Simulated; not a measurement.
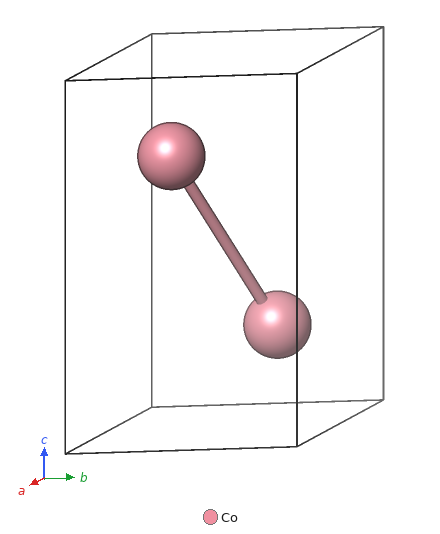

The crystal in a ball-and-stick representation, seen slightly off an axis. Lines trace the edges of the conventional unit cell.

**How many atoms make up the cell?**

2 (cobalt), counting shared atoms by their share.

**State the lattice type.**

Primitive hexagonal.

**Space group?**

P6_3/mmc (No. 194), with Co on 2c.

**To which structure type does it belong?**

Hexagonal close-packed (Mg type).

**In how many dimensions do the bonds extend?**

The bonds build a three-dimensional framework.

The initial geometry was a measured structure from the Crystallography Open Database. The cell was then strained or its atoms displaced on purpose. The atoms were relaxed in a fixed cell with the program, DFT, PBE, plane-wave PAW, scalar-relativistic, frozen cores.

Timing: the run behind this (2 atoms in its input) took 62 s (wall time) on one thread of Intel Xeon at 2.5 GHz (Skylake/Cascade Lake), with a peak memory of 0.58 GiB. The host was shared with other jobs. The program was a development build.
